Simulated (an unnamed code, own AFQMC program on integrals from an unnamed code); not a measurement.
# SiH2O (triplet): quantum Monte Carlo beside coupled cluster at angle O2–Si1–H3 = 137.7°, cc-pVDZ

How near does AFQMC come to the top of the ladder for SiH2O (triplet)?

Program: unnamed code, Gaussian basis, and an in-house AFQMC program on its integrals; all values are calculated. Level of theory: cc-pVDZ, frozen cores. These are calculated values, not measurements.

Plan: PBE (unrestricted); r2SCAN (unrestricted); PBE0 (unrestricted); B3LYP (unrestricted); wB97M-V (unrestricted); B2PLYP (unrestricted); CCSD(T) on UHF; CCSDT(Q) on UHF; Phaseless AFQMC, CISD trial on UHF; Phaseless AFQMC, single-determinant trial on UHF; Free-projection AFQMC, CISD trial on UHF.

## 1. The geometry

The geometry derives from a PBE0/def2-TZVP stationary point (not a proven minimum). One angle is set to the value named; bond lengths are kept.

4 atoms, charge 0, spin multiplicity 3.

Atoms are counted from 1 here; the program's logs count them from 0.

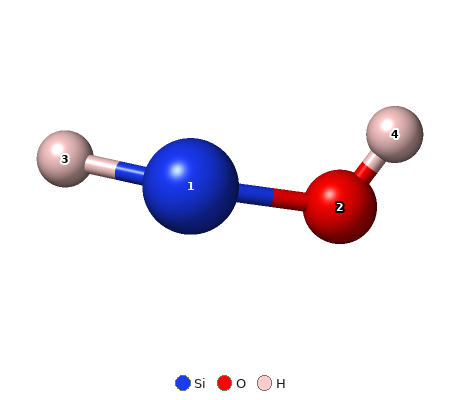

The structure; silicon blue, oxygen red, hydrogen pink; atoms are numbered from 1 in the order of the file.

## 2. PBE (unrestricted)

Input file in.yaml:

```yaml
crystal:
  periodic: [false, false, false]
  atoms:
    - {symbol: Si, position_ang: [0.024541, 0.023144, 0.595011]}
    - {symbol: O, position_ang: [-0.094742, -0.095362, -1.050482]}
    - {symbol: H, position_ang: [0.095657, 1.107572, 1.624952]}
    - {symbol: H, position_ang: [0.724414, -0.238729, -1.529808]}
basis:
  gaussian: {orbitals: cc-pVDZ}
magnetization: {spin_polarized: true, initial_magnetization: 2}
hamiltonian: {xc: {name: PBE}}
output: {orbitals: {seedname: orbitals}}
```

Started as:

```console
$ dft run in.yaml --threads 1 --pin off --events-out ev --progress --plain --max-ram 1382MiB
```

Output:

```text
Functional definition: PBE
  name "PBE"
  cite "Perdew, Burke & Ernzerhof, Phys. Rev. Lett. 77, 3865 (1996) doi:10.1103/PhysRevLett.77.3865"
  parent pbe
  parameter kappa = 0.804
  parameter beta = 0.06672455060314922
  exchange = pbe_x(kappa = kappa, mu = beta*pi^2/3)
  correlation = pbe_c(beta = beta)
489 factors; their error is unknown
mean field evaluation 1: about -9943.7701 eV, gradient 3.7e1 eV
mean field evaluation 2: about -9898.1266 eV, gradient 1.0e2 eV
mean field evaluation 4: about -9948.3912 eV, gradient 3.4e0 eV
mean field evaluation 8: about -9948.4894 eV, gradient 2.9e-2 eV
mean field evaluation 16: about -9948.4716 eV, gradient 1.2e-5 eV
mean field -9948.47160423 eV, -365.5995881391 hartree, gradient 1.2e-5 eV, S^2 2.001947; 0 other end points of the search recorded, 0 dependent functions left out
reference -9948.47163276 eV, -365.5995891878 hartree; 13, 11 occupied and 29, 31 virtual orbitals, 489 factors
Total energy: -9948.47163276 eV, -365.5995891878 hartree
```

Wall time 0.78 s (1 thread of Arm Neoverse V2, shared host).

From the report: ⟨S²⟩ of the determinant 2.002 (pure triplet: 2.00).

## 3. r2SCAN (unrestricted)

Changes to in.yaml since step 2:

```diff
@@ -10,3 +10,2 @@
 magnetization: {spin_polarized: true, initial_magnetization: 2}
-hamiltonian: {xc: {name: PBE}}
-output: {orbitals: {seedname: orbitals}}
+hamiltonian: {xc: {name: r2SCAN}}
```

Same command.

Output:

```text
Functional definition: r2SCAN
  name "r2SCAN"
  cite "Furness, Kaplan, Ning, Perdew & Sun, J. Phys. Chem. Lett. 11, 8208 (2020) doi:10.1021/acs.jpclett.0c02405"
  cite "Furness, Kaplan, Ning, Perdew & Sun, J. Phys. Chem. Lett. 11, 9248 (2020) doi:10.1021/acs.jpclett.0c03077"
  parent r2scan
  parameter k0 = 0.174
  parameter k1 = 0.065
  parameter a1 = 4.9479
  exchange = r2scan_x(k0 = k0, k1 = k1, a1 = a1)
  correlation = r2scan_c
489 factors; their error is unknown
mean field evaluation 1: about -9949.1472 eV, gradient 3.4e1 eV
mean field evaluation 2: about -9922.6530 eV, gradient 8.4e1 eV
mean field evaluation 4: about -9953.1107 eV, gradient 1.9e0 eV
mean field evaluation 8: about -9953.1223 eV, gradient 3.1e-2 eV
mean field evaluation 16: about -9953.1224 eV, gradient 6.3e-5 eV
mean field -9953.12235722 eV, -365.7705001592 hartree, gradient 6.3e-5 eV, S^2 2.003761; 0 other end points of the search recorded, 0 dependent functions left out
reference -9953.12236665 eV, -365.7705005058 hartree; 13, 11 occupied and 29, 31 virtual orbitals, 489 factors
Total energy: -9953.12236665 eV, -365.7705005058 hartree
```

Wall time 1.9 s (1 thread of Arm Neoverse V2, shared host).

From the report: ⟨S²⟩ of the determinant 2.004 (pure triplet: 2.00).

## 4. PBE0 (unrestricted)

Changes to in.yaml since step 3:

```diff
@@ -10,2 +10,3 @@
 magnetization: {spin_polarized: true, initial_magnetization: 2}
-hamiltonian: {xc: {name: r2SCAN}}
+hamiltonian: {xc: {name: PBE0}}
+output: {orbitals: {seedname: orbitals}}
```

Launched as before.

Output:

```text
Functional definition: PBE0
  name "PBE0"
  cite "Adamo & Barone, J. Chem. Phys. 110, 6158 (1999) doi:10.1063/1.478522"
  cite "Perdew, Burke & Ernzerhof, Phys. Rev. Lett. 77, 3865 (1996) doi:10.1103/PhysRevLett.77.3865"
  parent pbe
  parameter a = 0.25
  parameter kappa = 0.804
  parameter beta = 0.06672455060314922
  exchange = (1 - a)*pbe_x(kappa = kappa, mu = beta*pi^2/3) + a*exact_x
  correlation = pbe_c(beta = beta)
399 factors; integrals over basis functions are off by at most 1.4e-3 eV
mean field evaluation 1: about -9945.8301 eV, gradient 3.1e1 eV
mean field evaluation 2: about -9935.6089 eV, gradient 5.9e1 eV
mean field evaluation 4: about -9949.1599 eV, gradient 7.3e-1 eV
mean field evaluation 8: about -9949.2531 eV, gradient 8.1e-2 eV
mean field evaluation 16: about -9949.2532 eV, gradient 1.4e-4 eV
mean field -9949.25320550 eV, -365.6283114559 hartree, gradient 2.8e-5 eV, S^2 2.002528; 0 other end points of the search recorded, 0 dependent functions left out
reference -9949.25322681 eV, -365.6283122393 hartree; 13, 11 occupied and 29, 31 virtual orbitals, 399 factors
Total energy: -9949.25322681 eV, -365.6283122393 hartree
```

Wall time 1.1 s (1 thread of Arm Neoverse V2, shared host).

From the report: ⟨S²⟩ of the determinant 2.003 (pure triplet: 2.00).

## 5. B3LYP (unrestricted)

Changes to in.yaml since step 4:

```diff
@@ -10,3 +10,2 @@
 magnetization: {spin_polarized: true, initial_magnetization: 2}
-hamiltonian: {xc: {name: PBE0}}
-output: {orbitals: {seedname: orbitals}}
+hamiltonian: {xc: {name: B3LYP}}
```

Launched as before.

Output (excerpt; [...] marks lines left out):

```text
Functional definition: B3LYP
  name "B3LYP"
  cite "Stephens, Devlin, Chabalowski & Frisch, J. Phys. Chem. 98, 11623 (1994) doi:10.1021/j100096a001"
  cite "Becke, Phys. Rev. A 38, 3098 (1988) doi:10.1103/PhysRevA.38.3098"
  cite "Lee, Yang & Parr, Phys. Rev. B 37, 785 (1988) doi:10.1103/PhysRevB.37.785"
  cite "Vosko, Wilk & Nusair, Can. J. Phys. 58, 1200 (1980) doi:10.1139/p80-159"
[...]
399 factors; integrals over basis functions are off by at most 1.4e-3 eV
[...]
mean field -9955.22504450 eV, -365.8477724915 hartree, gradient 5.4e-5 eV, S^2 2.002225; 0 other end points of the search recorded, 0 dependent functions left out
reference -9955.22522496 eV, -365.8477791232 hartree; 13, 11 occupied and 29, 31 virtual orbitals, 399 factors
Total energy: -9955.22522496 eV, -365.8477791232 hartree
```

Run time: 1 s. Hardware: 1 thread of Arm Neoverse V2, shared host.

From the report: ⟨S²⟩ of the determinant 2.002 (pure triplet: 2.00).

## 6. wB97M-V (unrestricted)

Changes to in.yaml since step 5:

```diff
@@ -10,2 +10,3 @@
 magnetization: {spin_polarized: true, initial_magnetization: 2}
-hamiltonian: {xc: {name: B3LYP}}
+hamiltonian: {xc: {name: wB97M-V}}
+output: {orbitals: {seedname: orbitals}}
```

Same command.

Output (excerpt; [...] marks lines left out):

```text
Functional definition: wB97M-V
  name "wB97M-V"
  cite "Mardirossian & Head-Gordon, J. Chem. Phys. 144, 214110 (2016) doi:10.1063/1.4952647"
  cite "Becke, J. Chem. Phys. 107, 8554 (1997) doi:10.1063/1.475007"
  cite "Vydrov & Van Voorhis, J. Chem. Phys. 133, 244103 (2010) doi:10.1063/1.3521275"
  # Of w^i u^j: cxij and so on, Table III.
[...]
  gx(w, u) = 1 - cx + cx01*u + cx10*w
  gss(w, u) = css00 + css04*u^4 + css10*w + css20*w^2 + css43*w^4*u^3
  gos(w, u) = cos00 + cos10*w + (cos20 + cos21*u)*w^2 + (cos60 + cos61*u)*w^6
[...]
      + integral(e_c_pw_mod_opposite_spin*gos(b97_w_opposite, b97_u_opposite)) + vv10(b, c)
399 factors; integrals over basis functions are off by at most 1.4e-3 eV
128 factors; integrals over basis functions are off by at most 1.3e-5 eV
[...]
mean field -9953.26782445 eV, -365.7758459812 hartree, gradient 7.1e-5 eV, S^2 2.001747; 0 other end points of the search recorded, 0 dependent functions left out
reference -9953.26785432 eV, -365.7758470790 hartree; 13, 11 occupied and 29, 31 virtual orbitals, 399 factors
Total energy: -9953.26785432 eV, -365.7758470790 hartree
```

It took 5 s on 1 thread of Arm Neoverse V2, shared host.

From the report: ⟨S²⟩ of the determinant 2.002 (pure triplet: 2.00).

## 7. B2PLYP (unrestricted)

Changes to in.yaml since step 6:

```diff
@@ -10,3 +10,3 @@
 magnetization: {spin_polarized: true, initial_magnetization: 2}
-hamiltonian: {xc: {name: wB97M-V}}
-output: {orbitals: {seedname: orbitals}}
+hamiltonian: {xc: {name: B2PLYP}}
+correlation: {electrons: outside_noble_gas}
```

The command is unchanged.

Output (excerpt; [...] marks lines left out):

```text
Functional definition: B2PLYP
  name "B2PLYP"
  cite "Grimme, J. Chem. Phys. 124, 034108 (2006) doi:10.1063/1.2148954"
  cite "Becke, Phys. Rev. A 38, 3098 (1988) doi:10.1103/PhysRevA.38.3098"
  cite "Lee, Yang & Parr, Phys. Rev. B 37, 785 (1988) doi:10.1103/PhysRevB.37.785"
[...]
399 factors; integrals over basis functions are off by at most 1.4e-3 eV
[...]
mean field -9947.16395240 eV, -365.5515328207 hartree, gradient 6.2e-6 eV, S^2 2.003852; 0 other end points of the search recorded, 0 dependent functions left out
6 core orbitals not correlated: weight in the atoms' cores, before any rotation towards them, 1.000 or more for the frozen orbitals, at most 0.000 for the correlated occupied ones
reference -9947.16406602 eV, -365.5515369962 hartree; 7, 5 occupied and 29, 31 virtual orbitals, 399 factors
second order -8.58856890 eV of doubles, -0.00000000 eV of singles
Total energy: -9949.48297962 eV, -365.6367554994 hartree
```

It took 1.1 s on 1 thread of Arm Neoverse V2, shared host.

From the report: ⟨S²⟩ of the determinant 2.004 (pure triplet: 2.00).

## 8. CCSD(T) on UHF

Changes to in.yaml since step 7:

```diff
@@ -10,3 +10,2 @@
 magnetization: {spin_polarized: true, initial_magnetization: 2}
-hamiltonian: {xc: {name: B2PLYP}}
-correlation: {electrons: outside_noble_gas}
+correlation: {method: ccsd_t, electrons: outside_noble_gas, hamiltonian_folder: ham}
```

Launched as before.

Output (excerpt; [...] marks lines left out):

```text
Functional definition: HF
  name "HF"
  cite "Fock, Z. Phys. 61, 126 (1930) doi:10.1007/BF01340294"
  parent pbe
[...]
399 factors; integrals over basis functions are off by at most 1.4e-3 eV
[...]
mean field -9929.39013213 eV, -364.8983569733 hartree, gradient 2.8e-6 eV, S^2 2.005436; 1 other end points of the search recorded, 0 dependent functions left out
determinant -9929.39013213 eV, -364.8983569733 hartree, with singles and doubles -9936.86834099 eV, -365.1731760802 hartree
determinant -9926.28131927 eV, -364.7841102082 hartree, with singles and doubles -9934.00879248 eV, -365.0680896105 hartree
6 core orbitals not correlated: weight in the atoms' cores, before any rotation towards them, 1.000 or more for the frozen orbitals, at most 0.000 for the correlated occupied ones
reference -9929.39013213 eV, -364.8983569733 hartree; 7, 5 occupied and 29, 31 virtual orbitals, 399 factors
second order -6.95710636 eV of doubles, -0.00000000 eV of singles
cycle   1  -7.47847473 eV  change   -2.7e-4 eV  update   9.3e-4
[...]
cycle   8  -7.47873245 eV  change    7.1e-6 eV  update   3.9e-6
perturbative correction -0.17059058 eV, -0.0062690882 hartree
Total energy: -9937.03945516 eV, -365.1794644097 hartree
```

Wall time 1.2 s (1 thread of Arm Neoverse V2, shared host).

From the report: ⟨S²⟩ of the determinant 2.005 (pure triplet: 2.00); correlation -7.6493 eV; T1 0.018; largest double amplitude 0.03.

This run also writes the integrals to the folder ham.

(Continued in part 2 of 2.)
